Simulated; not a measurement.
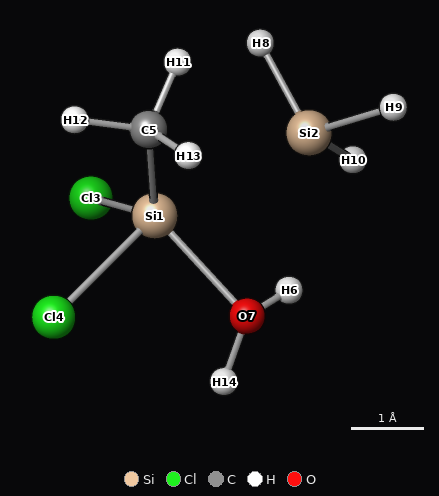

Figure 1. The input geometry (ball-and-stick view, seen at a tilt; atoms are numbered from 1 in the order of the input). Bond lengths as drawn: Cl–Si 2.03 to 2.18 Å, C–H 1.08 to 1.10 Å, C–Si 1.85 Å, H–O 0.79 to 1.00 Å, H–Si 1.46 to 1.54 Å and O–Si 1.92 Å.

**Geometry relaxation, with input and output: CH₈Cl₂OSi₂ (part 1 of 3)**

System: CH₈Cl₂OSi₂.
Method: RKS PBE0-D4/def2-TZVP.

The geometry is a transition state displaced along its imaginary mode. The reaction was set up to form Si1–O7 and Si2–H6 and to break Si1–Si2 and H6–O7 (atoms counted from 1 in the order of the input); sticks are drawn by distance alone. Figures and captions count atoms from 1; the log counts them from 0 in places.

## Log
```
Functional definition: PBE0
  name "PBE0"
  cite "Adamo & Barone, J. Chem. Phys. 110, 6158 (1999) doi:10.1063/1.478522"
  cite "Perdew, Burke & Ernzerhof, Phys. Rev. Lett. 77, 3865 (1996) doi:10.1103/PhysRevLett.77.3865"
  parent pbe
  parameter a = 0.25
  parameter kappa = 0.804
  parameter beta = 0.06672455060314922
  exchange = (1 - a)*pbe_x(kappa = kappa, mu = beta*pi^2/3) + a*exact_x
  correlation = pbe_c(beta = beta)
1755 factors; their error is unknown
mean field evaluation 1: about -43990.6640 eV, gradient 6.8e1 eV
mean field evaluation 2: about -43986.0069 eV, gradient 8.1e1 eV
mean field evaluation 4: about -43999.3504 eV, gradient 3.9e0 eV
mean field evaluation 8: about -43999.3818 eV, gradient 4.8e-2 eV
mean field evaluation 16: about -43999.5194 eV, gradient 1.5e-4 eV
mean field -43999.51943288 eV, -1616.9525152130 hartree, gradient 3.3e-5 eV, S^2 0.000000; 0 other end points of the search recorded, 0 dependent functions left out
the calculation of the forces begins
reference -43999.51947033 eV, -1616.9525165892 hartree; 42, 42 occupied and 216, 216 virtual orbitals, 1755 factors
relax step   1: F+E_penalty+E_count = -43999.90634615 eV  Δ(F+E_penalty+E_count) = +0.000e0 eV  max|allowed force component| = 1.290e1 eV/Å  Δτ_max = 0.0000 Å  (28 SCF iters, accepted)
these checks for a lower state are left out or cut short: starts, cluster_reference, orbital_swaps, neighbouring_geometries, increment
1755 factors; their error is unknown
mean field -44001.10554259 eV, -1617.0108036697 hartree, gradient 1.8e-5 eV, S^2 0.000000; 0 other end points of the search recorded, 0 dependent functions left out
[... from here on the field's lines of each further geometry are left out, up to the last ...]
relax step   2: F+E_penalty+E_count = -44001.49055496 eV  Δ(F+E_penalty+E_count) = -1.584e0 eV  max|allowed force component| = 8.163e-1 eV/Å  Δτ_max = 0.1943 Å  (36 SCF iters, accepted)
relax step   3: F+E_penalty+E_count = -44001.62926849 eV  Δ(F+E_penalty+E_count) = -1.387e-1 eV  max|allowed force component| = 8.056e-1 eV/Å  Δτ_max = 0.1999 Å  (30 SCF iters, accepted)
relax step   4: F+E_penalty+E_count = -44001.71756560 eV  Δ(F+E_penalty+E_count) = -8.830e-2 eV  max|allowed force component| = 1.567e0 eV/Å  Δτ_max = 0.1933 Å  (30 SCF iters, accepted)
relax step   5: F+E_penalty+E_count = -44001.77920485 eV  Δ(F+E_penalty+E_count) = -6.164e-2 eV  max|allowed force component| = 9.687e-1 eV/Å  Δτ_max = 0.0888 Å  (31 SCF iters, accepted)
relax step   6: F+E_penalty+E_count = -44001.83372438 eV  Δ(F+E_penalty+E_count) = -5.452e-2 eV  max|allowed force component| = 3.686e-1 eV/Å  Δτ_max = 0.0879 Å  (30 SCF iters, accepted)
relax step   7: F+E_penalty+E_count = -44001.88866130 eV  Δ(F+E_penalty+E_count) = -5.494e-2 eV  max|allowed force component| = 4.726e-1 eV/Å  Δτ_max = 0.1927 Å  (31 SCF iters, accepted)
relax step   8: F+E_penalty+E_count = -44001.98805515 eV  Δ(F+E_penalty+E_count) = -9.939e-2 eV  max|allowed force component| = 6.460e-1 eV/Å  Δτ_max = 0.1951 Å  (30 SCF iters, accepted)
relax step   9: F+E_penalty+E_count = -44002.13485139 eV  Δ(F+E_penalty+E_count) = -1.468e-1 eV  max|allowed force component| = 9.303e-1 eV/Å  Δτ_max = 0.1951 Å  (31 SCF iters, accepted)
relax step  10: F+E_penalty+E_count = -44002.33035219 eV  Δ(F+E_penalty+E_count) = -1.955e-1 eV  max|allowed force component| = 1.054e0 eV/Å  Δτ_max = 0.1982 Å  (30 SCF iters, accepted)
relax step  11: F+E_penalty+E_count = -44002.60382553 eV  Δ(F+E_penalty+E_count) = -2.735e-1 eV  max|allowed force component| = 1.090e0 eV/Å  Δτ_max = 0.1965 Å  (30 SCF iters, accepted)
relax step  12: F+E_penalty+E_count = -44002.80165222 eV  Δ(F+E_penalty+E_count) = -1.978e-1 eV  max|allowed force component| = 1.012e0 eV/Å  Δτ_max = 0.1949 Å  (30 SCF iters, accepted)
relax step  13: F+E_penalty+E_count = -44002.87705802 eV  Δ(F+E_penalty+E_count) = -7.541e-2 eV  max|allowed force component| = 1.139e0 eV/Å  Δτ_max = 0.1960 Å  (29 SCF iters, accepted)
relax step  14: F+E_penalty+E_count = -44002.92329003 eV  Δ(F+E_penalty+E_count) = -4.623e-2 eV  max|allowed force component| = 3.738e-1 eV/Å  Δτ_max = 0.1997 Å  (29 SCF iters, accepted)
relax step  15: F+E_penalty+E_count = -44002.91633875 eV  Δ(F+E_penalty+E_count) = +6.951e-3 eV  max|allowed force component| = 9.834e-1 eV/Å  Δτ_max = 0.1961 Å  (30 SCF iters, rejected (line search))
relax step  16: F+E_penalty+E_count = -44002.94673633 eV  Δ(F+E_penalty+E_count) = -2.345e-2 eV  max|allowed force component| = 1.154e-1 eV/Å  Δτ_max = 0.0979 Å  (30 SCF iters, accepted)
relax step  17: F+E_penalty+E_count = -44002.95420556 eV  Δ(F+E_penalty+E_count) = -7.469e-3 eV  max|allowed force component| = 3.662e-1 eV/Å  Δτ_max = 0.0980 Å  (30 SCF iters, accepted)
relax step  18: F+E_penalty+E_count = -44002.95424891 eV  Δ(F+E_penalty+E_count) = -4.335e-5 eV  max|allowed force component| = 5.837e-1 eV/Å  Δτ_max = 0.1415 Å  (30 SCF iters, accepted)
relax step  19: F+E_penalty+E_count = -44002.96381431 eV  Δ(F+E_penalty+E_count) = -9.565e-3 eV  max|allowed force component| = 4.504e-1 eV/Å  Δτ_max = 0.1296 Å  (30 SCF iters, accepted)
relax step  20: F+E_penalty+E_count = -44002.97395971 eV  Δ(F+E_penalty+E_count) = -1.015e-2 eV  max|allowed force component| = 5.685e-2 eV/Å  Δτ_max = 0.0986 Å  (30 SCF iters, accepted)
relax step  21: F+E_penalty+E_count = -44002.98548202 eV  Δ(F+E_penalty+E_count) = -1.152e-2 eV  max|allowed force component| = 3.141e-1 eV/Å  Δτ_max = 0.1902 Å  (30 SCF iters, accepted)
relax step  22: F+E_penalty+E_count = -44002.98910315 eV  Δ(F+E_penalty+E_count) = -3.621e-3 eV  max|allowed force component| = 3.434e-1 eV/Å  Δτ_max = 0.1950 Å  (29 SCF iters, accepted)
relax step  23: F+E_penalty+E_count = -44002.99115512 eV  Δ(F+E_penalty+E_count) = -2.052e-3 eV  max|allowed force component| = 3.663e-1 eV/Å  Δτ_max = 0.0863 Å  (30 SCF iters, accepted)
relax step  24: F+E_penalty+E_count = -44002.99494881 eV  Δ(F+E_penalty+E_count) = -3.794e-3 eV  max|allowed force component| = 1.504e-1 eV/Å  Δτ_max = 0.0515 Å  (30 SCF iters, accepted)
relax step  25: F+E_penalty+E_count = -44002.99876372 eV  Δ(F+E_penalty+E_count) = -3.815e-3 eV  max|allowed force component| = 9.189e-2 eV/Å  Δτ_max = 0.0578 Å  (31 SCF iters, accepted)
relax step  26: F+E_penalty+E_count = -44002.99946564 eV  Δ(F+E_penalty+E_count) = -7.019e-4 eV  max|allowed force component| = 7.773e-2 eV/Å  Δτ_max = 0.0296 Å  (30 SCF iters, accepted)
relax step  27: F+E_penalty+E_count = -44003.00005983 eV  Δ(F+E_penalty+E_count) = -5.942e-4 eV  max|allowed force component| = 6.775e-2 eV/Å  Δτ_max = 0.0156 Å  (31 SCF iters, accepted)
relax step  28: F+E_penalty+E_count = -44003.00049736 eV  Δ(F+E_penalty+E_count) = -4.375e-4 eV  max|allowed force component| = 2.558e-2 eV/Å  Δτ_max = 0.0317 Å  (31 SCF iters, accepted)
relax step  29: F+E_penalty+E_count = -44003.00064538 eV  Δ(F+E_penalty+E_count) = -1.480e-4 eV  max|allowed force component| = 2.432e-2 eV/Å  Δτ_max = 0.0153 Å  (31 SCF iters, accepted)
relax step  30: F+E_penalty+E_count = -44003.00071919 eV  Δ(F+E_penalty+E_count) = -7.381e-5 eV  max|allowed force component| = 2.260e-2 eV/Å  Δτ_max = 0.0173 Å  (31 SCF iters, accepted)
relax step  31: F+E_penalty+E_count = -44003.00073726 eV  Δ(F+E_penalty+E_count) = -1.807e-5 eV  max|allowed force component| = 1.101e-2 eV/Å  Δτ_max = 0.0078 Å  (32 SCF iters, accepted)
relax step  32: F+E_penalty+E_count = -44003.00075714 eV  Δ(F+E_penalty+E_count) = -1.988e-5 eV  max|allowed force component| = 6.614e-3 eV/Å  Δτ_max = 0.0039 Å  (32 SCF iters, accepted)
the calculation of the forces begins
reference -44002.62878168 eV, -1617.0667816736 hartree; 42, 42 occupied and 216, 216 virtual orbitals, 1755 factors
relax step  33: F+E_penalty+E_count = -44003.00075961 eV  Δ(F+E_penalty+E_count) = -2.468e-6 eV  max|allowed force component| = 2.706e-3 eV/Å  Δτ_max = 0.0010 Å  (22 SCF iters, accepted)
1755 factors; their error is unknown
mean field evaluation 256: about -44002.6287 eV, gradient 3.8e-3 eV
```

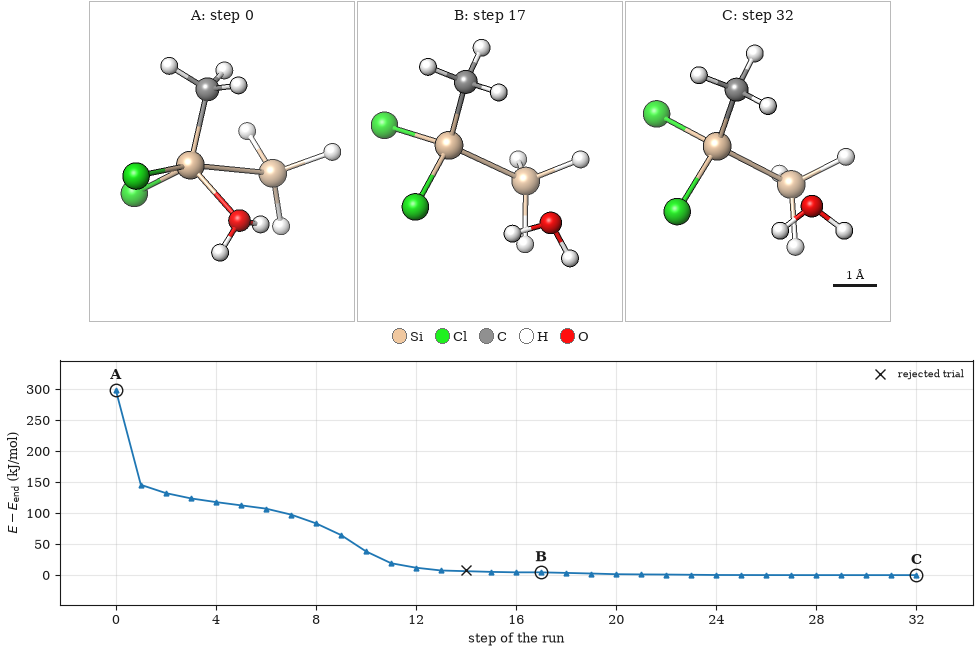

Figure 2. Frames of the relaxation (ball-and-stick view, seen at a tilt) above the curves, on which the letters mark them (the first geometry is step 0 here and step 1 in the log).

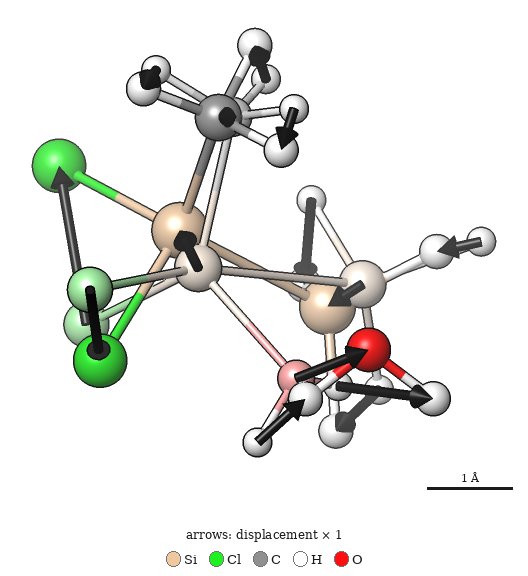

Figure 3. Start (faint) and end (solid) with the displacements as black arrows, at true length (ball-and-stick view, seen at a tilt). The two geometries are laid on each other by the best rigid fit. The atom that moves furthest after the best rigid fit is Cl3 (1.98 Å). Largest moves by element: Cl 1.98 Å, H 1.38 Å, O 0.96 Å, Si 0.82 Å, C 0.30 Å. Among the contacts that change: Si1–O7 1.924 → 3.166 Å, Si1–Si2 2.642 → 2.345 Å, H6–O7 0.789 → 0.960 Å, Si1–Cl4 2.182 → 2.080 Å. Bonds break: Si1–O7 (1.92 → 3.17 Å). Among the angles that change: Si2–Si1–Cl4 164.3° → 109.0°, Si2–Si1–C5 91.2° → 116.6°, Si2–Si1–Cl3 89.4° → 108.2°. Over 32 geometry steps the energy falls by 298.6 kJ/mol. The largest force component goes from 13 to 0.0027 eV/Å. The line search rejected the trial step at point 14 (counted from 0) and went back. (Atoms are counted from 1 in the order of the input.)

```
mean field -44002.62874428 eV, -1617.0667802992 hartree, gradient 2.2e-5 eV, S^2 0.000000; 1 other end points of the search recorded, 0 dependent functions left out
the calculation of the forces begins
reference -44002.62878168 eV, -1617.0667816736 hartree; 42, 42 occupied and 216, 216 virtual orbitals, 1755 factors
Total energy: -44003.00079700 eV, -1617.0804529847 hartree
Atom 0 at    -0.196504    -0.079170    -1.109584 Å, force     0.000729     0.000873    -0.000878 eV/Å
Atom 1 at     0.802893    -1.649011     0.317324 Å, force     0.000208    -0.000686     0.000039 eV/Å
Atom 2 at     0.193668    -0.641022    -3.058818 Å, force    -0.000310     0.000417     0.001031 eV/Å
Atom 3 at    -2.262210    -0.182196    -0.890895 Å, force     0.000065    -0.000408    -0.000104 eV/Å
Atom 4 at     0.329007     1.683638    -0.902413 Å, force     0.000814     0.001172     0.001407 eV/Å
Atom 5 at    -0.741489     0.031370     2.805179 Å, force     0.000116     0.001245    -0.002114 eV/Å
Atom 6 at    -0.818019     0.457952     1.948472 Å, force    -0.000285    -0.001412     0.002706 eV/Å
Atom 7 at     1.555837    -2.639165    -0.499609 Å, force    -0.000179     0.000002     0.000374 eV/Å
Atom 8 at     1.755711    -0.972674     1.235621 Å, force    -0.000476    -0.000138    -0.000387 eV/Å
Atom 9 at    -0.229365    -2.373399     1.102438 Å, force     0.000322     0.000288    -0.000159 eV/Å
Atom 10 at     1.402533     1.771994    -1.086696 Å, force    -0.000737    -0.000823    -0.000109 eV/Å
Atom 11 at    -0.200892     2.322119    -1.612297 Å, force    -0.000521    -0.000408     0.000050 eV/Å
Atom 12 at     0.114952     2.010072     0.116770 Å, force     0.000070    -0.000471    -0.001324 eV/Å
Atom 13 at    -1.706021     0.259494     1.634509 Å, force     0.000184     0.000349    -0.000532 eV/Å
Dipole moment:     0.001162     0.085299     0.554924 e Å
```

## Trajectory as extended XYZ (Å, eV, eV/Å), 33 frames, from step=1 to step=33
```
14
Properties=species:S:1:pos:R:3:forces:R:3 step=1 energy=-43999.90635
Si   -0.7185    0.1850   -0.5007    0.7531   0.2704   0.9868
Si    1.1140   -1.3882    0.5716   -0.2176  -0.3148   0.1288
Cl   -1.2358   -1.3152   -1.7631   -0.2036  -0.3455  -0.5056
Cl   -2.4592    1.4569   -0.8363    0.1777  -0.4342   0.2687
C     0.5534    1.4801   -0.8697   -0.3496   0.2272  -0.8146
H    -0.8157   -0.4896    1.5620   10.3540 -12.4714   6.0916
O    -1.3295    0.0573    1.3193  -12.7566  12.9028  -6.0312
H     1.8607   -1.5001   -0.6730    0.4701  -0.1397  -0.5766
H     2.1220   -0.9047    1.5854   -0.2108   0.0800  -0.0618
H     0.8182   -2.8354    0.9930   -0.0640   0.5888  -0.1390
H     1.5101    1.0149   -1.0495    0.4099  -0.1087  -0.0590
H     0.2587    2.0734   -1.7481    0.0770  -0.1404   0.1737
H     0.6428    2.1675   -0.0366   -0.0459   0.0806   0.3422
H    -2.3211   -0.0021    1.4458    1.6064  -0.1951   0.1960
14
Properties=species:S:1:pos:R:3:forces:R:3 step=2 energy=-44001.49055
Si   -0.6421    0.1440   -0.4290    0.2002  -0.0336   0.2874
Si    1.1603   -1.3902    0.4772   -0.4282   0.0285   0.3107
Cl   -1.2173   -1.3125   -1.7755    0.0598  -0.2216  -0.2347
Cl   -2.4215    1.3451   -0.7551   -0.2742   0.2445  -0.2115
C     0.5760    1.4735   -0.8797   -0.1581   0.1401  -0.3602
H    -0.8931   -0.5771    1.7172   -0.4701  -0.6741   0.8163
O    -1.4392    0.1175    1.3385    0.4001   0.5506  -0.4988
H     1.9712   -1.5466   -0.7484    0.1146  -0.0314  -0.1576
H     2.0856   -0.8628    1.5460   -0.1536   0.0263  -0.1463
H     0.7838   -2.7797    0.9480   -0.0251   0.3084  -0.1223
H     1.5570    1.0400   -1.0591    0.1579   0.0212  -0.0205
H     0.2516    2.0464   -1.7557    0.0263  -0.0967   0.1076
H     0.6420    2.1652   -0.0390    0.0331   0.0486   0.1195
H    -2.4143    0.1373    1.4145    0.5176  -0.3109   0.1105
14
Properties=species:S:1:pos:R:3:forces:R:3 step=3 energy=-44001.62927
Si   -0.5812    0.1298   -0.3742    0.8056  -0.2401  -0.3752
Si    1.1440   -1.4369    0.5190   -0.5965   0.7689  -0.4056
Cl   -1.0308   -1.2751   -1.8368   -0.1469  -0.2521  -0.2541
Cl   -2.3912    1.2934   -0.7497   -0.2426   0.0221   0.1769
C     0.5728    1.4949   -0.9275   -0.0822   0.1164   0.0531
H    -0.9834   -0.6976    1.8342   -0.4453   0.2205   0.0511
O    -1.3540    0.0853    1.3863    0.1600  -0.1820   0.3036
H     1.9563   -1.5365   -0.7169    0.1408  -0.2111   0.0277
H     2.0058   -0.8120    1.5707    0.0038  -0.2829   0.1334
H     0.6025   -2.7806    0.9146    0.2221   0.1302   0.0992
H     1.5570    1.1249   -1.2269   -0.0874  -0.0739   0.0580
H     0.1182    2.0632   -1.7468    0.1058  -0.0803   0.1423
H     0.7069    2.1663   -0.0732    0.0418   0.0942  -0.0503
H    -2.3228    0.1808    1.4271    0.1212  -0.0299   0.0399
14
Properties=species:S:1:pos:R:3:forces:R:3 step=4 energy=-44001.71757
Si   -0.5673    0.0945   -0.3910    0.4513  -0.0039  -0.4769
Si    1.1333   -1.3540    0.4763    0.0107  -0.0233  -0.2278
Cl   -1.0424   -1.3036   -1.8843   -0.0197   0.0404   0.0187
Cl   -2.4210    1.2407   -0.6944   -0.1064   0.0552   0.0461
C     0.5799    1.4795   -0.9192   -0.1821   0.1529  -0.0336
H    -1.1263   -0.8275    1.8414   -0.5359   1.5670  -0.6309
O    -1.3185    0.0528    1.3910   -0.3449  -1.2457   1.1347
H     2.0008   -1.5361   -0.7225    0.0199  -0.0969   0.1017
H     1.9987   -0.8106    1.5704   -0.0830  -0.0285   0.0315
H     0.6161   -2.6901    0.9056    0.0627  -0.0141   0.0871
H     1.5682    1.1043   -1.2070   -0.1545  -0.0244   0.0367
H     0.1333    2.0404   -1.7465    0.1204  -0.0158   0.0923
H     0.7102    2.1623   -0.0707   -0.0134  -0.0092  -0.0735
H    -2.2649    0.3476    1.4509    0.7751  -0.3539  -0.1061
```

Cost: the PBE0-D4/def2-TZVP run behind this (14 atoms in its input) took 60 s on one NVIDIA H100 GPU, with 4 threads of AMD EPYC 7R13. Launch command: `dft run in.yaml --threads 4 --pin off --events-out ev --progress --plain --max-ram 66560MiB --backend cuda --devices 0, --max-vram 37GiB`. The host and GPU were shared, so the time is rough. The program was a development build.
